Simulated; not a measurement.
## PdPtAu: density-of-states calculation

- system: PdPtAu (3 atoms in the cell)
- method: DFT LDA, scalar-relativistic, plane waves, PAW, no spin polarisation

The structure derives from a Materials Project entry. It belongs to a series of runs on one base structure; here: input drawn at random. Figures and captions count atoms from 1; the log counts them from 0 in places.

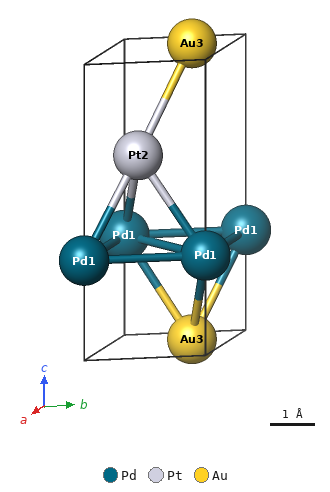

**Figure 1.** The structure as given in the input (ball-and-stick view of the cell of the calculation, seen slightly off an axis; atoms are numbered from 1 in the order of the input). Near neighbours in the crystal (not all of them lie inside the picture): Pd has 3 Au at 2.86 Å, 6 Pd at 2.85 Å and 3 Pt at 2.78 Å; Pt has 3 Au at 2.91 Å, 3 Pd at 2.78 Å and 6 Pt at 2.85 Å; Au has 6 Au at 2.85 Å, 3 Pd at 2.86 Å and 3 Pt at 2.91 Å.

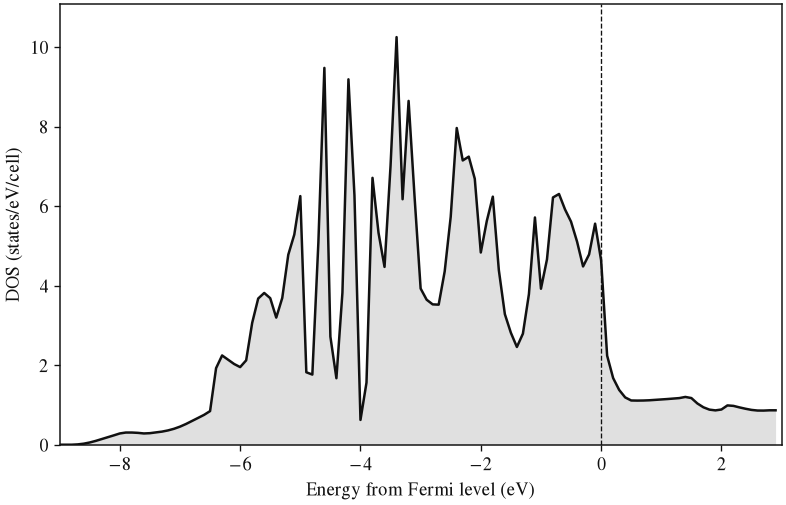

**Figure 2.** Density of states, with energies from the Fermi level. There are states at the Fermi level: a metal at this level of theory.

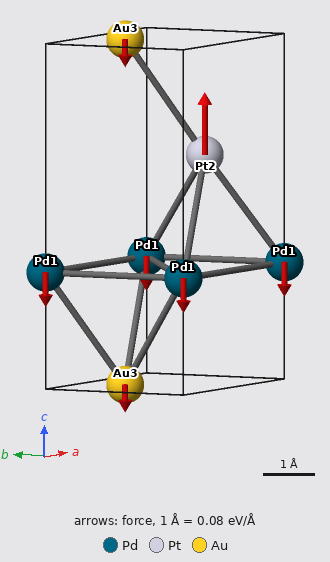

**Figure 3.** Forces on the atoms as red arrows (ball-and-stick view of the cell of the calculation, seen at an oblique angle; atoms are numbered from 1 in the order of the input). The largest act on Pt2 (0.10 eV/Å); Pd1 (0.06 eV/Å); Au3 (0.05 eV/Å). The geometry is not a stationary point of this energy.

The input and output of the run follow.

**The input**
```yaml
crystal:
  lattice:
    - [2.8495180203, 0.0, 0.0]
    - [-1.4247590102, 2.4677549941, 0.0]
    - [0.0, 0.0, 6.986381]
  atoms:
    - { symbol: Pd, position: [0.0, 0.0, 0.337955] }
    - { symbol: Pt, position: [0.6666666667, 0.3333333333, 0.659091] }
    - { symbol: Au, position: [0.3333333333, 0.6666666667, 0.002954] }
basis:
  ecutwfc: 350
kpoints:
  mp_grid: { grid: [6, 6, 2] }
hamiltonian:
  xc: lda
scf:
  occupations: { method: gaussian, width: 0.1 }
output:
  forces: true
  stress: true
  eigenvalues: true
  dos: {}
```

Run as:
```bash
dft run input.yaml --threads 1 --pin off --max-ram 1331MiB --backend cpu --events-out ev --progress --plain --runs-dir out
```

**Log**
```
Warning: basis.ecutwfc = 350 eV is below the records' recommended 420 eV, and the density's cutoff is lower with it unless basis.ecutrho_ratio is high enough to keep the records' density cutoff: compare with a run at a higher cutoff
Engine: dft, x86_64-unknown-linux-gnu
Pseudopotentials: kind: paw
Pseudopotential: Pd, paw, valence charge 18, recommended cutoff 420 eV (normal), Pd.paw
Pseudopotential: Pt, paw, valence charge 18, recommended cutoff 420 eV (normal), Pt.paw
Pseudopotential: Au, paw, valence charge 19, recommended cutoff 420 eV (normal), Au.paw
Functional definition: SPW92
  exchange = slater_x
  correlation = pw_c
Crystal: 3 atoms, lattice volume = 49.128 Å³
Basis set: ecut = 350 eV, 771 PW (Γ)
Bands: 33, of which v1, the nominal top of the filled ones, is band 28 counted from 1 (27 counted from 0)
Symmetry: 6 space group operations
Space group: P3m1 (ITA 156), of the structure as read, at distance tolerance 3.7e-5 Å
k-points: 14 of 72 (time reversal used)
Non-local potential: Pd, projectors of the file, l = 0: 2, l = 1: 2, l = 2: 2, l = 3: 1
Non-local potential: Pt, projectors of the file, l = 0: 3, l = 1: 2, l = 2: 2, l = 3: 1
Non-local potential: Au, projectors of the file, l = 0: 3, l = 1: 2, l = 2: 2, l = 3: 1
PAW form: soft (Blöchl's): semilocal exchange-correlation on the pseudo side does not see the compensation charge
PAW frozen core: Pd, regenerated for the run's functional, and the local potential with it (the file was generated under x = pbe(κ = 0.804, μ = 0.2195149727645171), c = pbe(β = 0.06672455060314922))
PAW frozen core: Pt, regenerated for the run's functional, and the local potential with it (the file was generated under x = pbe(κ = 0.804, μ = 0.2195149727645171), c = pbe(β = 0.06672455060314922))
PAW frozen core: Au, regenerated for the run's functional, and the local potential with it (the file was generated under x = pbe(κ = 0.804, μ = 0.2195149727645171), c = pbe(β = 0.06672455060314922))
PAW one-centre angular grid: Pd, 590 points (default); XC on 64 Gauss nodes
PAW one-centre angular grid: Pt, 590 points (default); XC on 64 Gauss nodes
PAW one-centre angular grid: Au, 590 points (default); XC on 64 Gauss nodes
Initial density: superposition of atomic densities (neutral atoms: chi_scale 0, normalization atom), corrected by the library's trained network
Initial wavefunctions: pseudopotential atomic-orbital guess
Functional: x = slater, c = lda
SCF iter   1: F=—  HF=-31954.380797 eV  |F-HF|=—  |Δ(HF+E_count)|=         —  Δρ=2.04e-2  dr2=3.18e-1  ethr=1.77e-3  ⟨swp⟩=6.1  Hψ=1672  notcnv=0
preconditioner: auto → Kerker (q_TF=auto, 2.780 Å⁻¹)  [metal: Δε(μ)=0.009 eV  Ē_g=9.093 eV  σ=0.100 eV  W_gap=0.05  n_scr=24 (ndim 8)  ℏωp=29.5 eV  f_vac=0.000  D(μ)=5.89/eV (n_scr^D=82)]
SCF iter   2: F=—  HF=-31954.356760 eV  |F-HF|=—  |Δ(HF+E_count)|=   2.40e-2  Δρ=6.64e-3  dr2=4.81e-2  ethr=5.79e-4  ⟨swp⟩=1.1  Hψ=576  notcnv=0
SCF iter   3: F=—  HF=-31954.352976 eV  |F-HF|=—  |Δ(HF+E_count)|=   3.78e-3  Δρ=1.94e-3  dr2=3.37e-3  ethr=8.75e-5  ⟨swp⟩=1.0  Hψ=452  notcnv=0
SCF iter   4: F=—  HF=-31954.352527 eV  |F-HF|=—  |Δ(HF+E_count)|=   4.48e-4  Δρ=1.36e-3  dr2=1.24e-3  ethr=6.13e-6  ⟨swp⟩=2.3  Hψ=738  notcnv=0
SCF iter   5: F=—  HF=-31954.352440 eV  |F-HF|=—  |Δ(HF+E_count)|=   8.67e-5  Δρ=2.82e-4  dr2=1.75e-4  ethr=2.25e-6  ⟨swp⟩=1.0  Hψ=452  notcnv=0
SCF iter   6: F=—  HF=-31954.352411 eV  |F-HF|=—  |Δ(HF+E_count)|=   2.98e-5  Δρ=1.77e-4  dr2=1.65e-5  ethr=3.18e-7  ⟨swp⟩=1.1  Hψ=455  notcnv=0
SCF iter   7: F=—  HF=-31954.352422 eV  |F-HF|=—  |Δ(HF+E_count)|=   1.15e-5  Δρ=2.68e-5  dr2=6.76e-7  ethr=3.00e-8  ⟨swp⟩=1.0  Hψ=452  notcnv=0
SCF iter   8: F=-31954.352422 eV  HF=-31954.352422 eV  |F-HF|=8.33e-8  |Δ(HF+E_count)|=   6.91e-8  Δρ=7.84e-6  dr2=8.93e-8  ethr=1.82e-10  ⟨swp⟩=6.7  Hψ=1750  notcnv=0
SCF 1 converged in 8 iterations: F = -31954.352422 eV  dr2 = 8.93e-8
  greatest PAW one-centre occupation: 1.003 electrons in one spin orbital (limit 2), on the Au atom at site 2 (counted from 0), in its partial waves of l = 0
SCF converged after 8 iterations
Free energy (F): -31954.352422 eV
Harris-Foulkes:  -31954.352422 eV  (|F-HF|=8.33e-8)
Internal energy: -31954.317198 eV  (E = F + TS)
E sigma→0 (E₀):  -31954.334810 eV
Entropy (-TS):   -0.035224 eV (-11.741 meV/atom)
Fermi energy:    19.334059 eV
--- Per-component energies (eV) ---
  E_band       = -552.799989
  E_kinetic    = 1753.727358
  E_local      = -5137.397096  (includes V_loc(G=0)·N_el)
  E_nonlocal   = 510.764680
  E_hartree    = 2050.073233
  E_xc         = -653.034151
  E_vxc        = -786.810628  (∫ρ·V_xc dr)
  E_paw        = -22223.396184  (= ΣΔE_a)
  E_vpaw       = -993.231121  (= ΣTr[D̂ρ^β])
  E_aug_tail   = 0.004022  (compensation charges beyond the density's cutoff)
  E_ewald      = -8256.726380
  E_core_change = 1.667321  (= ΣΔE_core)
  E_smearing   = -0.035224  (= −TS)
  E_closure    = -0.000000  (closes the sum)
  Σ components = -31954.352422   (vs F -31954.352422, Δ=0.00e0)
--- Forces (eV/Å), atoms counted from 1 ---
  atom   1  Pd     0.00000000    -0.00000000    -0.05624731
  atom   2  Pt     0.00000000     0.00000000     0.10125600
  atom   3  Au    -0.00000000     0.00000000    -0.04522120
  max |Σ_I F_I| component: 2.13e-4 eV/Å
--- Stress (GPa, compression-positive) ---
      -16.352670       0.000000       0.000000
        0.000000     -16.352670      -0.000000
        0.000000      -0.000000     -12.745257
  P = ⅓ Tr σ = -15.1502 GPa (-151.502 kbar)
--- Band table (eV; the first three rows and the last of 14) ---
  k-point 0: bands = ["-85.9077", "-78.5990", "-64.3639", "-37.1996", "-37.1432", "-37.1432", "-32.6422", "-32.5976", "-32.5976", "-30.1437", "-30.0271", "-30.0271", "10.5140", "12.4690", "14.0098", "15.1987", "15.1987", "15.8528", "16.2090", "16.2090", "16.7112", "16.7112", "16.8459", "17.0702", "17.4600", "17.4600", "18.3246", "18.3246", "18.9832", "18.9832", "28.5293", "29.4799", "34.7308"]
  k-point 1: bands = ["-85.9077", "-78.5990", "-64.3638", "-37.1995", "-37.1431", "-37.1431", "-32.6418", "-32.5975", "-32.5975", "-30.1437", "-30.0269", "-30.0269", "10.9372", "11.9975", "13.6651", "15.2021", "15.2021", "15.3171", "16.3189", "16.3189", "16.4648", "16.7905", "16.7905", "17.1678", "17.1678", "18.1732", "18.1732", "19.2625", "19.2625", "19.5349", "24.5717", "34.2299", "34.3446"]
  k-point 2: bands = ["-85.9053", "-78.5953", "-64.3581", "-37.1936", "-37.1924", "-37.1556", "-32.6647", "-32.6333", "-32.6143", "-30.1374", "-30.0812", "-30.0405", "11.3802", "13.2324", "14.5142", "14.9239", "15.3184", "15.7406", "15.7809", "16.0507", "16.3177", "16.4556", "16.7595", "17.2160", "17.6197", "17.6498", "18.1580", "19.1611", "19.2281", "20.0860", "29.0296", "29.8171", "33.5756"]
  k-point 13: bands = ["-85.8969", "-78.5825", "-64.3382", "-37.2811", "-37.2810", "-37.1726", "-32.7855", "-32.7843", "-32.6029", "-30.1791", "-30.1783", "-30.1156", "14.4349", "14.4795", "14.7409", "14.7426", "14.7818", "15.3398", "15.7323", "15.9537", "16.3408", "17.1955", "17.4761", "17.9236", "18.5526", "19.1051", "19.2707", "23.6738", "24.2349", "24.7182", "24.8249", "25.1032", "26.2031"]
```

**Key numbers**

```tsv
quantity	value
outcome	converged
space group (tolerance 0.01 Å)	P3m1 (156)
electrons treated	55
free energy	−31954.3524 eV
Fermi energy	19.334 eV
gap on the k-point mesh	none (metallic)
pressure	−15.15 GPa
largest force (length of the vector)	0.101 eV/Å
hardware	1 thread of an x86-64 CPU, shared host
wall time	4.6 s
peak memory	0.32 GiB
```

**Remarks**

The program warns: the cutoff is below the recommended one. Spin–orbit coupling is left out, which matters for Au and Pt.
